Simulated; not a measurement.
A periodic structure is given below.

Space group F-43m (No. 216). a = 6.049 Å, b = 6.049 Å, c = 6.049 Å, α = 90.00°, β = 90.00°, γ = 90.00°
```
atom  site  symmetry       x       y       z
  Ga    4a      -43m  0.0000  0.0000  0.0000
  Sb    4c      -43m  0.2500  0.7500  0.7500
```

**Summarise the structure in words.**

The structure is one of GaSb. The lattice is face-centred cubic and the space group F-43m (No. 216). Among the common structure types it is zinc blende (sphalerite type). Cell content 4 Ga, 4 Sb; Z = 4. The Ga atoms are each bonded to four Sb in a tetrahedral arrangement at 2.62 Å. Around each Sb lie four Ga in a tetrahedral arrangement at 2.62 Å. The bonds build a three-dimensional framework.

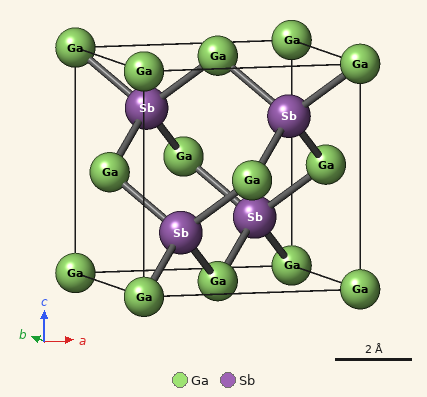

View slightly off an axis, drawn as a ball-and-stick model. The conventional unit cell is drawn as a box.

Starting structure: a structure based on an entry of the Materials Project. Earlier steps of the study may have refined or changed the cell and positions. It was run through an electronic-structure code as a DFT input.

Cost: a run of the LDA single point behind this (2 atoms in its input) took 5.6 s of wall time on 4 threads of Arm Neoverse V1, with a peak memory of 0.51 GiB. The host was shared with other jobs. The program was a development build.
